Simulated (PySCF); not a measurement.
# PAsAsSb tetrahedron (SbAs2P): fields and orbitals

Aim: take PAsAsSb tetrahedron (SbAs2P) and compute its lowest excited states and localise its valence orbitals.

Computed with PySCF 2.14.0. Level: levels as typed in each script, gas phase, geometry from GFN2-xTB.

**1. Starting geometry**

4 atoms, charge 0, spin multiplicity 1.

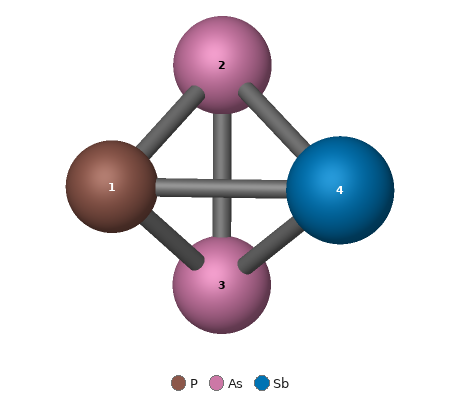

The geometry (phosphorus brown, arsenic pink, antimony blue); atoms are numbered from 1 in the order of the file.

As a file:

```xyz
4
charge 0, multiplicity 1
P     0.4610    0.0001    1.5974
As    0.9412   -1.1852   -0.2870
As    0.9414    1.1850   -0.2871
Sb   -1.3537    0.0001   -0.0983
```

**2. Excited states (PBE0/def2-tzvp)**

input.py reads:

```python
import numpy as np
from pyscf import gto, scf, dft, tdscf
from pyscf.scf import atom_ks, atom_hf
from scipy.linalg import block_diag

def solve(mol, dm0=None, hcore=None):
    mf = (dft.UKS if mol.spin else dft.RKS)(mol, xc='pbe0')
    mf.grids.level = 3
    mf = mf.density_fit(auxbasis='def2-universal-jkfit')
    mf.conv_tol, mf.max_cycle = 1e-8, 80
    if hcore is not None:
        mf.get_hcore = lambda *args: hcore
    mf.kernel(dm0)
    if not mf.converged:
        mf = mf.newton().run(mf.mo_coeff, mf.mo_occ, max_cycle=30)
    assert mf.converged, 'SCF not converged'
    return mf

mol = gto.M(atom='''
P      0.46101     0.00013     1.59740
As     0.94118    -1.18518    -0.28702
As     0.94137     1.18503    -0.28712
Sb    -1.35372     0.00006    -0.09832
''', basis='def2-tzvp', ecp={'Sb': 'def2-tzvp'}, charge=0, spin=0, verbose=4)
mf = solve(mol)
td = mf.TDA()
td.nstates, td.singlet, td.conv_tol = 4, True, 1e-5
td.kernel()
td.analyze()
x, y = np.array([p[0] for p in td.xy]), np.array([p[1] + 0 * p[0] for p in td.xy])
f, mu = td.oscillator_strength(), td.transition_dipole()
nto = [td.get_nto(state=i + 1, verbose=4) for i in range(len(td.e))]
# spherically averaged free atoms, for the promolecule
atom_ks.AtomSphAverageRKS.init_guess_by_vsap = lambda self, mol=None: self.init_guess_by_minao(mol)  # core potentials
atm = atom_ks.get_atm_nrks(mol, xc='pbe0')
pro = block_diag(*[(atm[a[0]][2] * atm[a[0]][3]) @ atm[a[0]][2].T for a in mol._atom])
np.savez('result.npz', e=td.e, f=f, ok=td.converged, w=[n[0] for n in nto], nto=[n[1] for n in nto], x=x, y=y, c=mf.mo_coeff, occ=mf.mo_occ, eps=mf.mo_energy, pro=pro, mu=mu)
```

The run is started by

```console
$ OMP_NUM_THREADS=1 python input.py
```

The log of the run:

```text
[ENV] PYSCF_TMPDIR <dir>
[ENV] PYSCF_MAX_MEMORY 1375
[INPUT] verbose = 4
[INPUT] num. atoms = 4
[INPUT] num. electrons = 104
[INPUT] charge = 0
[INPUT] spin (= nelec alpha-beta = 2S) = 0
[INPUT] symmetry False subgroup None
[INPUT] Mole.unit = angstrom
[INPUT] Symbol           X                Y                Z      unit          X                Y                Z       unit  Magmom
[INPUT]  1 P      0.461010000000   0.000130000000   1.597400000000 AA    0.871182640686   0.000245664396   3.018648511380 Bohr   0.0
[INPUT]  2 As     0.941180000000  -1.185180000000  -0.287020000000 AA    1.778572433918  -2.239665608312  -0.542389192273 Bohr   0.0
[INPUT]  3 As     0.941370000000   1.185030000000  -0.287120000000 AA    1.778931481882   2.239382149393  -0.542578164885 Bohr   0.0
[INPUT]  4 Sb    -1.353720000000   0.000060000000  -0.098320000000 AA   -2.558160049346   0.000113383567  -0.185797872567 Bohr   0.0

nuclear repulsion = 856.853067997833
number of shells = 61
number of NR pGTOs = 360
number of NR cGTOs = 183
basis = def2-tzvp
ecp = {'Sb': 'def2-tzvp'}

******** <class 'pyscf.df.df_jk.DFRKS'> ********
method = DFRKS
initial guess = minao
damping factor = 0
level_shift factor = 0
DIIS = <class 'pyscf.scf.diis.CDIIS'>
diis_start_cycle = 1
diis_space = 8
diis_damp = 0
SCF conv_tol = 1e-08
SCF conv_tol_grad = None
SCF max_cycles = 80
direct_scf = False
XC library pyscf.dft.libxc version 7.0.0
    S. Lehtola, C. Steigemann, M. J.T. Oliveira, and M. A.L. Marques.,  SoftwareX 7, 1–5 (2018)
XC functionals = pbe0
    C. Adamo and V. Barone.,  J. Chem. Phys. 110, 6158 (1999)
    M. Ernzerhof and G. E. Scuseria.,  J. Chem. Phys. 110, 5029 (1999)
radial grids:
    Treutler-Ahlrichs [JCP 102, 346 (1995); DOI:10.1063/1.469408] (M4) radial grids

becke partition: Becke, JCP 88, 2547 (1988); DOI:10.1063/1.454033
pruning grids: <function nwchem_prune at 0xe57f8d1eb600>
grids dens level: 3
symmetrized grids: False
atomic radii adjust function: <function treutler_atomic_radii_adjust at 0xe57f8d220540>
small_rho_cutoff = 0
Set gradient conv threshold to 0.0001
Initial guess from minao.
tot grids = 81992
******** <class 'pyscf.df.df.DF'> ********
auxbasis = def2-universal-jkfit
init E= -5013.63286672207
  HOMO = -0.549840343054954  LUMO = -0.465382580073087  gap/eV = 2.29821
cycle= 1 E= -5049.83299153204  delta_E= -36.2  |g|= 3.54  |ddm|= 15.6
  HOMO = 0.052347440867342  LUMO = 0.0620212321544754  gap/eV = 0.26324
cycle= 2 E= -4980.17845603102  delta_E= 69.7  |g|= 11.7  |ddm|= 36.9
  HOMO = -0.18862005046557  LUMO = -0.0392015359501091  gap/eV = 4.06588
cycle= 3 E= -5052.67232019474  delta_E= -72.5  |g|= 0.725  |ddm|= 36.2
  HOMO = -0.249676965947069  LUMO = -0.0578004416646849  gap/eV = 5.22123
cycle= 4 E= -5052.75683804936  delta_E= -0.0845  |g|= 0.568  |ddm|= 1.18
  HOMO = -0.245821122211003  LUMO = -0.0505512634072694  gap/eV = 5.31356
cycle= 5 E= -5052.81336259324  delta_E= -0.0565  |g|= 0.125  |ddm|= 0.561
  HOMO = -0.247243331258185  LUMO = -0.0486390664412074  gap/eV = 5.40430
cycle= 6 E= -5052.81466753775  delta_E= -0.0013  |g|= 0.103  |ddm|= 0.21
  HOMO = -0.25120467518074  LUMO = -0.0517888694760086  gap/eV = 5.42638
cycle= 7 E= -5052.8180905982  delta_E= -0.00342  |g|= 0.0134  |ddm|= 0.111
  HOMO = -0.251300952934001  LUMO = -0.0516678873333725  gap/eV = 5.43229
cycle= 8 E= -5052.81812996262  delta_E= -3.94e-05  |g|= 0.00388  |ddm|= 0.0143
  HOMO = -0.250861985816215  LUMO = -0.051382480643917  gap/eV = 5.42811
cycle= 9 E= -5052.8181333807  delta_E= -3.42e-06  |g|= 0.00262  |ddm|= 0.00672
  HOMO = -0.250938848615303  LUMO = -0.0513897005455224  gap/eV = 5.43001
cycle= 10 E= -5052.8181351876  delta_E= -1.81e-06  |g|= 0.000248  |ddm|= 0.00254
  HOMO = -0.250934221250849  LUMO = -0.0513853756983397  gap/eV = 5.43000
cycle= 11 E= -5052.81813520616  delta_E= -1.86e-08  |g|= 7.66e-05  |ddm|= 0.000393
  HOMO = -0.250941625704208  LUMO = -0.0513925815285456  gap/eV = 5.43001
cycle= 12 E= -5052.81813520791  delta_E= -1.76e-09  |g|= 2.89e-05  |ddm|= 0.000136
  HOMO = -0.250937437478587  LUMO = -0.0513870962650626  gap/eV = 5.43004
Extra cycle  E= -5052.81813520709  delta_E= 8.22e-10  |g|= 5.42e-05  |ddm|= 0.000109
converged SCF energy = -5052.81813520709

******** <class 'pyscf.tdscf.rks.TDA'> for <class 'pyscf.df.df_jk.DFRKS'> ********
nstates = 4 singlet
deg_eia_thresh = 1.000e-03
wfnsym = None
conv_tol = 1e-05
eigh lindep = 1e-12
eigh level_shift = 0
eigh max_cycle = 100

Excitation energies (eV)
[4.08540208 4.29409663 4.30716399 4.76057748]

** Singlet excitation energies and oscillator strengths **
Excited State   1:      4.08540 eV    303.48 nm  f=0.0003
      51 -> 53        0.52160
      52 -> 54       -0.47541
Excited State   2:      4.29410 eV    288.73 nm  f=0.0007
      50 -> 56       -0.10079
      51 -> 53       -0.44931
      51 -> 56       -0.18782
      52 -> 54       -0.49337
Excited State   3:      4.30716 eV    287.86 nm  f=0.0003
      51 -> 54        0.47171
      52 -> 53       -0.48495
      52 -> 56        0.17156
Excited State   4:      4.76058 eV    260.44 nm  f=0.0206
      50 -> 54       -0.29828
      51 -> 54       -0.15872
      51 -> 55        0.24446
      52 -> 53       -0.28469
      52 -> 56       -0.43616
      52 -> 57       -0.16439

** Transition electric dipole moments (AU) **
state          X           Y           Z        Dip. S.      Osc.
  1         0.0001     -0.0527     -0.0000      0.0028      0.0003
  2        -0.0003     -0.0806      0.0001      0.0065      0.0007
  3         0.0457      0.0002      0.0324      0.0031      0.0003
  4         0.4134      0.0008     -0.0773      0.1768      0.0206

WARN: ECP detected. Skipping calculation of transition velocity and magnetic dipole moments, which have not yet been implemented.

State 1: 4.0854 eV  NTO largest component 0.5450877929864236
    occ-NTO: 0.999692 (MO #51)
    vir-NTO: 0.999373 (MO #53)
State 2: 4.2941 eV  NTO largest component 0.49346208029088284
    occ-NTO: 0.976117 (MO #51)
    vir-NTO: 0.908469 (MO #53) + 0.405911 (MO #56)
State 3: 4.30716 eV  NTO largest component 0.5381774358028478
    occ-NTO: 0.996219 (MO #52)
    vir-NTO: 0.935406 (MO #53) + -0.338334 (MO #56)
State 4: 4.76058 eV  NTO largest component 0.5993404216025592
    occ-NTO: 0.997928 (MO #52)
    vir-NTO: 0.528879 (MO #53) + 0.791692 (MO #56) + 0.304870 (MO #57)
Spherically averaged atomic KS for {'Sb', 'P', 'As'}

******** <class 'pyscf.scf.atom_ks.AtomSphAverageRKS'> ********
method = AtomSphAverageRKS
initial guess = vsap
damping factor = 0
level_shift factor = 0
diis_start_cycle = 1
diis_space = 12
SCF conv_tol = 1e-09
SCF conv_tol_grad = None
SCF max_cycles = 50
direct_scf = True
direct_scf_tol = 1e-13
XC library pyscf.dft.libxc version 7.0.0
    S. Lehtola, C. Steigemann, M. J.T. Oliveira, and M. A.L. Marques.,  SoftwareX 7, 1–5 (2018)
XC functionals = pbe0
    C. Adamo and V. Barone.,  J. Chem. Phys. 110, 6158 (1999)
    M. Ernzerhof and G. E. Scuseria.,  J. Chem. Phys. 110, 5029 (1999)
radial grids:
    Treutler-Ahlrichs [JCP 102, 346 (1995); DOI:10.1063/1.469408] (M4) radial grids

becke partition: Becke, JCP 88, 2547 (1988); DOI:10.1063/1.454033
pruning grids: <function nwchem_prune at 0xe57f8d1eb600>
grids dens level: 3
symmetrized grids: False
atomic radii adjust function: <function treutler_atomic_radii_adjust at 0xe57f8d220540>
User specified grid scheme (100, 434)
small_rho_cutoff = 0
Set gradient conv threshold to 3.16228e-05
tot grids = 24272
init E= 515.87280991974
cycle= 1 E= 515.853325169028  delta_E= -0.0195  |g|=    0  |ddm|= 0.232
cycle= 2 E= 515.852682184513  delta_E= -0.000643  |g|=    0  |ddm|= 0.123
cycle= 3 E= 515.852457563819  delta_E= -0.000225  |g|=    0  |ddm|= 0.0543
cycle= 4 E= 515.852422213164  delta_E= -3.54e-05  |g|=    0  |ddm|= 0.0273
cycle= 5 E= 515.852408338413  delta_E= -1.39e-05  |g|=    0  |ddm|= 0.0136
cycle= 6 E= 515.852406646409  delta_E= -1.69e-06  |g|=    0  |ddm|= 0.006
cycle= 7 E= 515.852405980282  delta_E= -6.66e-07  |g|=    0  |ddm|= 0.003
cycle= 8 E= 515.852405899455  delta_E= -8.08e-08  |g|=    0  |ddm|= 0.00131
cycle= 9 E= 515.852405867625  delta_E= -3.18e-08  |g|=    0  |ddm|= 0.000657
cycle= 10 E= 515.852405863764  delta_E= -3.86e-09  |g|=    0  |ddm|= 0.000287
cycle= 11 E= 515.852405862244  delta_E= -1.52e-09  |g|=    0  |ddm|= 0.000144
cycle= 12 E= 515.85240586202  delta_E= -2.25e-10  |g|=    0  |ddm|= 5.67e-05
Extra cycle  E= 515.852405861988  delta_E= -3.16e-11  |g|=    0  |ddm|= 2.59e-05
Atomic HF for atom  P  converged. SCF energy = 515.852405861988

******** <class 'pyscf.scf.atom_ks.AtomSphAverageRKS'> ********
method = AtomSphAverageRKS
initial guess = vsap
damping factor = 0
level_shift factor = 0
diis_start_cycle = 1
diis_space = 12
SCF conv_tol = 1e-09
SCF conv_tol_grad = None
SCF max_cycles = 50
direct_scf = True
direct_scf_tol = 1e-13
XC library pyscf.dft.libxc version 7.0.0
    S. Lehtola, C. Steigemann, M. J.T. Oliveira, and M. A.L. Marques.,  SoftwareX 7, 1–5 (2018)
XC functionals = pbe0
    C. Adamo and V. Barone.,  J. Chem. Phys. 110, 6158 (1999)
    M. Ernzerhof and G. E. Scuseria.,  J. Chem. Phys. 110, 5029 (1999)
radial grids:
    Treutler-Ahlrichs [JCP 102, 346 (1995); DOI:10.1063/1.469408] (M4) radial grids

becke partition: Becke, JCP 88, 2547 (1988); DOI:10.1063/1.454033
pruning grids: <function nwchem_prune at 0xe57f8d1eb600>
grids dens level: 3
symmetrized grids: False
atomic radii adjust function: <function treutler_atomic_radii_adjust at 0xe57f8d220540>
User specified grid scheme (100, 434)
small_rho_cutoff = 0
Set gradient conv threshold to 3.16228e-05
tot grids = 22928
init E= -1377.81321221164
cycle= 1 E= -1378.55339991052  delta_E= -0.74  |g|=    0  |ddm|= 0.517
cycle= 2 E= -1378.55392050009  delta_E= -0.000521  |g|=    0  |ddm|= 0.248
cycle= 3 E= -1378.56111965037  delta_E= -0.0072  |g|=    0  |ddm|= 0.131
cycle= 4 E= -1378.56112173503  delta_E= -2.08e-06  |g|=    0  |ddm|= 0.0102
cycle= 5 E= -1378.56112494885  delta_E= -3.21e-06  |g|=    0  |ddm|= 0.00427
cycle= 6 E= -1378.56112495907  delta_E= -1.02e-08  |g|=    0  |ddm|= 0.0014
cycle= 7 E= -1378.56112519303  delta_E= -2.34e-07  |g|=    0  |ddm|= 0.000737
cycle= 8 E= -1378.56112519308  delta_E= -5.32e-11  |g|=    0  |ddm|= 4.85e-05
Extra cycle  E= -1378.56112519309  delta_E= -1e-11  |g|=    0  |ddm|= 2.96e-05
Atomic HF for atom  As  converged. SCF energy = -1378.56112519309

******** <class 'pyscf.scf.atom_ks.AtomSphAverageRKS'> ********
method = AtomSphAverageRKS
initial guess = vsap
damping factor = 0
level_shift factor = 0
diis_start_cycle = 1
diis_space = 12
SCF conv_tol = 1e-09
SCF conv_tol_grad = None
SCF max_cycles = 50
direct_scf = True
direct_scf_tol = 1e-13
XC library pyscf.dft.libxc version 7.0.0
    S. Lehtola, C. Steigemann, M. J.T. Oliveira, and M. A.L. Marques.,  SoftwareX 7, 1–5 (2018)
XC functionals = pbe0
    C. Adamo and V. Barone.,  J. Chem. Phys. 110, 6158 (1999)
    M. Ernzerhof and G. E. Scuseria.,  J. Chem. Phys. 110, 5029 (1999)
radial grids:
    Treutler-Ahlrichs [JCP 102, 346 (1995); DOI:10.1063/1.469408] (M4) radial grids

becke partition: Becke, JCP 88, 2547 (1988); DOI:10.1063/1.454033
pruning grids: <function nwchem_prune at 0xe57f8d1eb600>
grids dens level: 3
symmetrized grids: False
atomic radii adjust function: <function treutler_atomic_radii_adjust at 0xe57f8d220540>
User specified grid scheme (100, 434)
small_rho_cutoff = 0
Set gradient conv threshold to 3.16228e-05
tot grids = 22968
init E= 655.065854778601
cycle= 1 E= 617.610807997623  delta_E= -37.5  |g|=    0  |ddm|= 14.6
cycle= 2 E= 617.417063176373  delta_E= -0.194  |g|=    0  |ddm|= 5.87
cycle= 3 E= 616.745736035616  delta_E= -0.671  |g|=    0  |ddm|= 2.51
cycle= 4 E= 616.742818004649  delta_E= -0.00292  |g|=    0  |ddm|= 0.559
cycle= 5 E= 616.738263400924  delta_E= -0.00455  |g|=    0  |ddm|= 0.249
cycle= 6 E= 616.738224123971  delta_E= -3.93e-05  |g|=    0  |ddm|= 0.06
cycle= 7 E= 616.738162676174  delta_E= -6.14e-05  |g|=    0  |ddm|= 0.0288
cycle= 8 E= 616.738162208721  delta_E= -4.67e-07  |g|=    0  |ddm|= 0.0065
cycle= 9 E= 616.73816147584  delta_E= -7.33e-07  |g|=    0  |ddm|= 0.00317
cycle= 10 E= 616.738161470385  delta_E= -5.46e-09  |g|=    0  |ddm|= 0.00069
cycle= 11 E= 616.738161461825  delta_E= -8.56e-09  |g|=    0  |ddm|= 0.000342
cycle= 12 E= 616.73816146169  delta_E= -1.36e-10  |g|=    0  |ddm|= 2.43e-05
Extra cycle  E= 616.738161461679  delta_E= -1.13e-11  |g|=    0  |ddm|= 3.12e-05
Atomic HF for atom  Sb  converged. SCF energy = 616.738161461679
```

It took 9.4 min on 1 thread of Arm Neoverse V2, shared host; peak memory 0.93 GiB.

The free atoms at the end serve only for the promolecule density; their printed energies are not used.

**3. What the saved matrices give**

TDA singlet states:

```tsv
state	energy (eV)	f	leading pair's weight
S1	4.08	0.000	0.55
S2	4.29	0.001	0.49
S3	4.31	0.000	0.54
S4	4.76	0.021	0.60
```

(Part 1 of 2 ends here.)
